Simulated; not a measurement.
# Single-point calculation, with input and output: MnGa4

MnGa4 (5 atoms in the cell), computed with DFT PBEsol, scalar-relativistic, plane waves, PAW, spin-polarised.

The structure derives from a Materials Project entry. It belongs to a series of runs on one base structure; here: density ratio: 9 ecutrho/ecut. Figures and captions count atoms from 1; the log counts them from 0 in places.

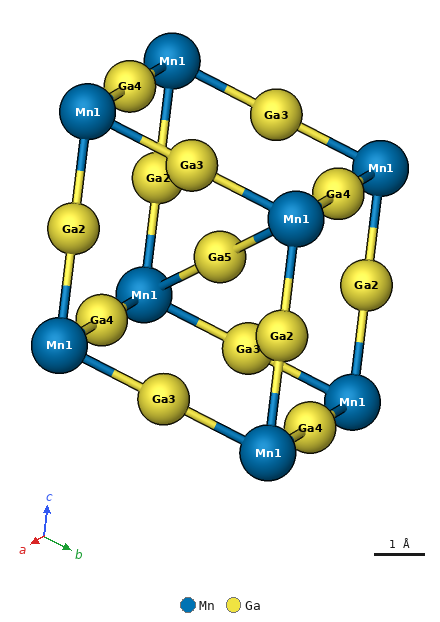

Fig. 1: The structure (ball-and-stick view of the cell of the calculation, seen slightly off an axis; atoms are numbered from 1 in the order of the input). An atom can appear more than once, as a periodic image. Near neighbours in the periodic cell (some may lie outside the picture): Mn has 8 Ga at 2.40 Å; Ga has 2 Mn at 2.40 Å.

## Results in brief

- outcome: converged
- space group (tolerance 0.01 Å): Im-3m (229)
- electrons treated: 67
- free energy: −18842.5178 eV
- Fermi energy: 11.080 eV
- gap on the k-point mesh: none (metallic)
- net moment of the cell: 0.55 μB
- integrated absolute moment: 0.74 μB
- pressure: −1.85 GPa
- largest force (length of the vector): under 0.001 eV/Å
- hardware: 1 thread of Intel Xeon (Sapphire Rapids), 32 GiB of memory available, shared host
- wall time: 28 s
- peak memory: 0.71 GiB

## Input
```yaml
crystal:
  lattice:
    - [-2.77186439, 2.77186439, 2.77186439]
    - [2.77186439, -2.77186439, 2.77186439]
    - [2.77186439, 2.77186439, -2.77186439]
  atoms:
    - { symbol: Mn, position: [0.0, 0.0, 0.0], spin: 0.65 }
    - { symbol: Ga, position: [0.0, 0.0, 0.5] }
    - { symbol: Ga, position: [0.0, 0.5, 0.0] }
    - { symbol: Ga, position: [0.5, 0.0, 0.0] }
    - { symbol: Ga, position: [0.5, 0.5, 0.5] }
basis:
  ecutwfc: 420
  ecutrho_ratio: 9
kpoints:
  mp_grid: { grid: [10, 10, 10] }
hamiltonian:
  xc: pbesol
scf:
  occupations: { method: gaussian, width: 0.1 }
output:
  forces: true
  stress: true
  eigenvalues: true
  populations: true
magnetization:
  spin_polarized: true
```

Launched with:
```bash
dft run input.yaml --threads 1 --pin off --max-ram 2560MiB --backend cpu --events-out ev --progress --plain --runs-dir out
```

## The program's output
```
Engine: dft, x86_64-unknown-linux-gnu
Pseudopotentials: kind: paw
Pseudopotential: Mn, paw, valence charge 15, recommended cutoff 420 eV (normal), Mn.paw
Pseudopotential: Ga, paw, valence charge 13, recommended cutoff 420 eV (normal), Ga.paw
Functional definition: PBEsol
  exchange = pbesol_x
  correlation = pbesol_c
Crystal: 5 atoms, lattice volume = 85.188 Å³
Basis set: ecut = 420 eV, 1601 PW (Γ), exchange–correlation on 100×100×100 points (8 copies of the dense FFT grid, shifted against one another)
Bands: 41, of which v1, the nominal top of the filled ones, is band 34 counted from 1 (33 counted from 0)
Symmetry: 48 space group operations
Space group: Im-3m (ITA 229), of the structure as read, at distance tolerance 4.4e-5 Å
Magnetic group: BNS 229.140 (UNI 1642), of the structure as read, at distance tolerance 4.4e-5 Å
k-points: 47 of 1000
Non-local potential: Mn, projectors of the file, l = 0: 3, l = 1: 2, l = 2: 3, l = 3: 1
Non-local potential: Ga, projectors of the file, l = 0: 2, l = 1: 2, l = 2: 3, l = 3: 1
PAW form: soft (Blöchl's): semilocal exchange-correlation on the pseudo side does not see the compensation charge
PAW frozen core: Mn, regenerated for the run's functional, and the local potential with it (the file was generated under x = pbe(κ = 0.804, μ = 0.2195149727645171), c = pbe(β = 0.06672455060314922))
PAW frozen core: Ga, regenerated for the run's functional, and the local potential with it (the file was generated under x = pbe(κ = 0.804, μ = 0.2195149727645171), c = pbe(β = 0.06672455060314922))
PAW one-centre angular grid: Mn, 590 points (default); XC on 64 Gauss nodes
PAW one-centre angular grid: Ga, 590 points (default); XC on 64 Gauss nodes
Initial density: superposition of atomic densities (chi_scale 0.1, normalization cell)
Starting moments: Σ|m| = 0.65 μB on 1 of 5 sites
Initial wavefunctions: pseudopotential atomic-orbital guess
Functional: x = pbesol(κ = 0.804, μ = 0.12345679012345678), c = pbesol(β = 0.046)
SCF iter   1: F=—  HF=-18842.082455 eV  |F-HF|=—  |Δ(HF+E_count)|=         —  Δρ=2.85e-2 (↑2.85e-2 ↓2.48e-2)  dr2=2.95e0  dr2_m=2.99e-2  M=0.460 μB ∫|m|=0.550 μB  β_m=0.30  ethr=3.10e-3  ⟨swp⟩=5.7  Hψ=13114  notcnv=0  defer=1
Mixer restart at iter 1: flushing history
preconditioner: auto → Kerker (q_TF=auto, 2.621 Å⁻¹)  [metal: Δε(μ)=0.017 eV  Ē_g=13.872 eV  σ=0.100 eV  W_gap=0.10  n_scr=18 (ndim 8)  ℏωp=30.9 eV  f_vac=0.000  D(μ)=3.02/eV (n_scr^D=18)]
spin=Collinear: Kerker preconditioning applied to the charge; magnetization (m = ρ↑ − ρ↓) channel mixes plain (no charge-response kernel on spin).
SCF iter   2: F=—  HF=-18841.716942 eV  |F-HF|=—  |Δ(HF+E_count)|=   3.66e-1  Δρ=1.98e-2 (↑1.98e-2 ↓1.93e-2)  dr2=2.92e0  dr2_m=1.06e-2  M=0.543 μB ∫|m|=0.664 μB  β_m=0.51  ethr=3.10e-3  ⟨swp⟩=2.1  Hψ=5094  notcnv=0  defer=177
SCF iter   3: F=—  HF=-18842.476430 eV  |F-HF|=—  |Δ(HF+E_count)|=   7.59e-1  Δρ=1.66e-2 (↑1.66e-2 ↓1.58e-2)  dr2=2.33e0  dr2_m=3.98e-3  M=0.550 μB ∫|m|=0.686 μB  β_m=0.50  ethr=3.10e-3  ⟨swp⟩=2.5  Hψ=4614  notcnv=0  defer=177
SCF iter   4: F=—  HF=-18842.614020 eV  |F-HF|=—  |Δ(HF+E_count)|=   1.38e-1  Δρ=6.90e-3 (↑6.70e-3 ↓6.90e-3)  dr2=2.97e-1  dr2_m=2.85e-4  M=0.521 μB ∫|m|=0.668 μB  β_m=0.67  ethr=3.10e-3  ⟨swp⟩=3.0  Hψ=6056  notcnv=0  defer=185
SCF iter   5: F=—  HF=-18842.239041 eV  |F-HF|=—  |Δ(HF+E_count)|=   3.75e-1  Δρ=1.10e-2 (↑1.10e-2 ↓1.06e-2)  dr2=4.08e-1  dr2_m=1.77e-4  M=0.519 μB ∫|m|=0.688 μB  β_m=0.80  ethr=4.43e-4  ⟨swp⟩=2.8  Hψ=7712  notcnv=0  defer=185
SCF iter   6: F=—  HF=-18842.467184 eV  |F-HF|=—  |Δ(HF+E_count)|=   2.28e-1  Δρ=7.66e-3 (↑7.66e-3 ↓6.83e-3)  dr2=2.00e-1  dr2_m=1.74e-4  M=0.528 μB ∫|m|=0.707 μB  β_m=0.90  ethr=4.43e-4  ⟨swp⟩=3.1  Hψ=6071  notcnv=0  defer=185
SCF iter   7: F=—  HF=-18842.517275 eV  |F-HF|=—  |Δ(HF+E_count)|=   5.01e-2  Δρ=4.81e-4 (↑4.78e-4 ↓4.81e-4)  dr2=1.09e-3  dr2_m=1.56e-6  M=0.547 μB ∫|m|=0.740 μB  β_m=0.95  ethr=2.98e-4  ⟨swp⟩=2.6  Hψ=5576  notcnv=0  defer=188
SCF iter   8: F=—  HF=-18842.517777 eV  |F-HF|=—  |Δ(HF+E_count)|=   5.02e-4  Δρ=1.82e-4 (↑1.26e-4 ↓1.82e-4)  dr2=9.70e-5  dr2_m=3.61e-6  M=0.546 μB ∫|m|=0.742 μB  β_m=0.98  ethr=1.63e-6  ⟨swp⟩=2.6  Hψ=6690  notcnv=0  defer=188
SCF iter   9: F=—  HF=-18842.517756 eV  |F-HF|=—  |Δ(HF+E_count)|=   2.09e-5  Δρ=2.67e-4 (↑2.67e-4 ↓1.99e-4)  dr2=2.26e-4  dr2_m=9.38e-7  M=0.547 μB ∫|m|=0.744 μB  β_m=0.98  ethr=1.45e-7  ⟨swp⟩=2.0  Hψ=7042  notcnv=0  defer=188
SCF iter  10: F=—  HF=-18842.517770 eV  |F-HF|=—  |Δ(HF+E_count)|=   1.36e-5  Δρ=1.67e-5 (↑1.56e-5 ↓1.67e-5)  dr2=1.09e-6  dr2_m=9.55e-10  M=0.547 μB ∫|m|=0.744 μB  β_m=0.99  ethr=1.45e-7  ⟨swp⟩=2.0  Hψ=6520  notcnv=0  defer=188
SCF iter  11: F=—  HF=-18842.517770 eV  |F-HF|=—  |Δ(HF+E_count)|=   1.51e-7  Δρ=4.56e-6 (↑4.41e-6 ↓4.56e-6)  dr2=5.75e-8  dr2_m=8.28e-11  M=0.547 μB ∫|m|=0.744 μB  β_m=0.99  ethr=1.63e-9  ⟨swp⟩=2.0  Hψ=4542  notcnv=0  defer=188
SCF iter  12: F=-18842.517770 eV  HF=-18842.517770 eV  |F-HF|=3.18e-8  |Δ(HF+E_count)|=   4.44e-9  Δρ=3.22e-6 (↑3.22e-6 ↓2.86e-6)  dr2=3.50e-8  dr2_m=3.17e-11  M=0.546 μB ∫|m|=0.744 μB  ethr=8.58e-11  ⟨swp⟩=8.3  Hψ=16596  notcnv=0
SCF 1 converged in 12 iterations: F = -18842.517770 eV  dr2 = 3.50e-8
  greatest PAW one-centre occupation: 1.000 electrons in one spin orbital (limit 2), on the Mn atom at site 0 (counted from 0), in its partial waves of l = 0
```

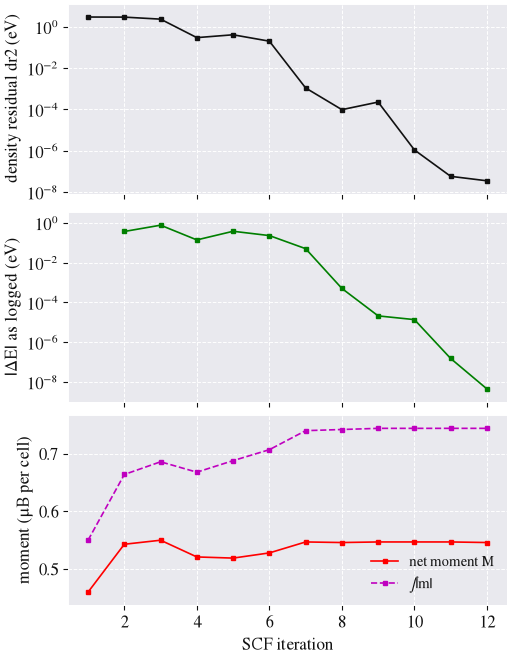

Fig. 2: Convergence of the self-consistent field: density residual dr2, size of the energy change and magnetic moment against the SCF iteration. The residual comes down, with one marked jump up, by a factor of about 2.5, at step 9. The net moment stays at 0.5 μB per cell.

```
SCF converged after 12 iterations
Magnetization: 0.5465 μB (33.7732 up, 33.2268 down)
Absolute magnetization: 0.7385 μB (∫|ρ↑−ρ↓|, with the PAW one-centre terms)
Spin contamination: 0.0296 ħ² per cell (⟨S²⟩ above its minimum at these occupations)
Per-site moments (μB) at R_I (Å): [(0.5895385804325393, 0.990208303254001), (-0.010380990067352453, 0.990208303254001), (-0.01038099006735203, 0.990208303254001), (-0.010380990067352686, 0.990208303254001), (-0.010380990067352516, 0.990208303254001)]
Free energy (F): -18842.517770 eV
Harris-Foulkes:  -18842.517770 eV  (|F-HF|=3.18e-8)
Internal energy: -18842.507877 eV  (E = F + TS)
E sigma→0 (E₀):  -18842.512824 eV
Entropy (-TS):   -0.009892 eV (-1.978 meV/atom)
Fermi energy:    11.080326 eV
--- Per-component energies (eV) ---
  E_band       = -378.872555
  E_kinetic    = 775.129225
  E_local      = -9718.292908  (includes V_loc(G=0)·N_el)
  E_nonlocal   = 1935.582024
  E_hartree    = 4468.653943
  E_xc         = -391.679158
  E_vxc        = -383.349743  (∫ρ·V_xc dr)
  E_paw        = -9057.740609  (= ΣΔE_a)
  E_vpaw       = -1925.261514  (= ΣTr[D̂ρ^β])
  E_aug_tail   = -0.000003  (compensation charges beyond the density's cutoff)
  E_ewald      = -6857.781953
  E_core_change = 3.621562  (= ΣΔE_core)
  E_smearing   = -0.009892  (= −TS)
  E_closure    = 0.000000  (closes the sum)
  Σ components = -18842.517770   (vs F -18842.517770, Δ=0.00e0)
--- Forces (eV/Å), atoms counted from 1 ---
  atom   1  Mn    -0.00000000     0.00000000     0.00000000
  atom   2  Ga     0.00000000     0.00000000    -0.00000000
  atom   3  Ga     0.00000000    -0.00000000    -0.00000000
  atom   4  Ga     0.00000000    -0.00000000    -0.00000000
  atom   5  Ga     0.00000000     0.00000000    -0.00000000
  max |Σ_I F_I| component: 2.80e-29 eV/Å
--- Stress (GPa, compression-positive) ---
       -1.845938       0.000000      -0.000000
       -0.000000      -1.845938      -0.000000
       -0.000000       0.000000      -1.845938
  P = ⅓ Tr σ = -1.8459 GPa (-18.459 kbar)
--- Band table (eV; the first three rows and the last of 94) ---
  k-point 0 ↑: bands = ["-68.1338", "-37.0513", "-37.0513", "-37.0513", "-4.2129", "-4.2129", "-4.1249", "-4.1116", "-4.1116", "-4.0422", "-4.0422", "-4.0422", "-3.8890", "-3.8890", "-3.8890", "-3.8755", "-3.8755", "-3.8755", "-3.7501", "-3.7501", "-3.7501", "-3.6005", "-3.6005", "-3.6005", "-0.0270", "6.9575", "6.9575", "6.9575", "9.1717", "9.1717", "9.1717", "9.6193", "9.6193", "9.9342", "9.9342", "9.9342", "12.4425", "12.4425", "12.4425", "14.6465", "15.3177"]
  k-point 1 ↑: bands = ["-68.1338", "-37.0515", "-37.0514", "-37.0513", "-4.2073", "-4.2008", "-4.1159", "-4.1043", "-4.1020", "-4.0450", "-4.0334", "-4.0332", "-3.8927", "-3.8887", "-3.8863", "-3.8811", "-3.8752", "-3.8750", "-3.7563", "-3.7528", "-3.7524", "-3.6175", "-3.6091", "-3.6083", "0.0710", "6.6138", "6.7701", "6.8838", "8.8890", "9.1537", "9.1598", "9.2974", "9.4511", "10.1518", "10.2208", "10.3459", "12.5299", "12.6870", "12.7002", "14.9887", "15.5315"]
  k-point 2 ↑: bands = ["-68.1338", "-37.0519", "-37.0516", "-37.0513", "-4.1916", "-4.1661", "-4.0933", "-4.0828", "-4.0726", "-4.0530", "-4.0084", "-4.0077", "-3.9037", "-3.8977", "-3.8912", "-3.8835", "-3.8707", "-3.8688", "-3.7753", "-3.7605", "-3.7589", "-3.6656", "-3.6334", "-3.6305", "0.3652", "5.7097", "6.3879", "6.7097", "8.3873", "9.0698", "9.1013", "9.1024", "9.2765", "10.5614", "10.7984", "10.8037", "12.8840", "13.0365", "13.3803", "15.8509", "15.9876"]
  k-point 46 ↓: bands = ["-67.4758", "-36.4107", "-36.4107", "-36.4107", "-4.1701", "-4.1701", "-4.1701", "-4.0642", "-4.0642", "-4.0642", "-3.9270", "-3.9270", "-3.9270", "-3.8868", "-3.8868", "-3.8868", "-3.8525", "-3.8525", "-3.8525", "-3.7652", "-3.7652", "-3.7274", "-3.5922", "-3.5922", "4.1755", "4.1755", "4.1755", "5.6057", "6.1864", "6.1864", "8.8488", "8.8488", "8.8488", "11.5441", "11.5441", "13.4307", "14.7841", "14.7841", "14.7841", "17.9758", "17.9758"]
--- Löwdin populations: 5 sites ---
  site symbol       q [e]    m [muB]
     0     Mn     14.5860     0.6292
     1     Ga     13.0701    -0.0196
     2     Ga     13.0701    -0.0196
     3     Ga     13.0701    -0.0196
     4     Ga     13.0701    -0.0196
  spilling = 0.001991 (of n_electrons = 67.000000)
```

## File populations.tsv
```
# site	symbol	l	j	q_up	q_dn
# orbitals = lowdin
# n_electrons = 67.000000
# spilling = 0.001991
0	Mn	0_3S	-	0.996105	0.996196
0	Mn	0_4S	-	0.165828	0.163890
0	Mn	1_3P	-	2.993058	2.993150
0	Mn	2_3D	-	3.452619	2.825156
1	Ga	0_4S	-	0.575404	0.585114
1	Ga	1_4P	-	0.959058	0.969027
1	Ga	2_3D	-	4.990812	4.990733
2	Ga	0_4S	-	0.575404	0.585114
2	Ga	1_4P	-	0.959058	0.969027
2	Ga	2_3D	-	4.990812	4.990733
3	Ga	0_4S	-	0.575404	0.585114
3	Ga	1_4P	-	0.959058	0.969027
3	Ga	2_3D	-	4.990812	4.990733
4	Ga	0_4S	-	0.575404	0.585114
4	Ga	1_4P	-	0.959058	0.969027
4	Ga	2_3D	-	4.990812	4.990733
```

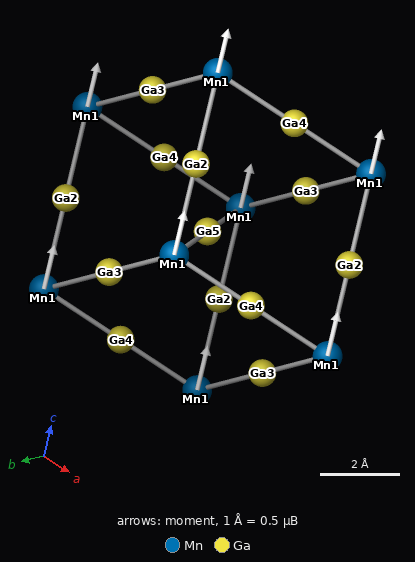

Fig. 3: Magnetic moments of the sites as white arrows (ball-and-stick view of the cell of the calculation, seen at an oblique angle; atoms are numbered from 1 in the order of the input); small moments hardly show. The run is collinear, so the axis drawn is arbitrary. Site moments: Mn1 (0.59 μB). They are counted near the atoms and needn't add up to the moment of the cell.

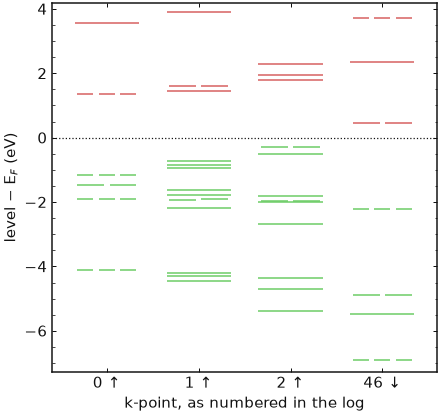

Fig. 4: Kohn–Sham levels near the Fermi level (dotted) at the few k-points that the log prints; levels within 0.02 eV of each other stand side by side. The system is metallic on the full mesh.
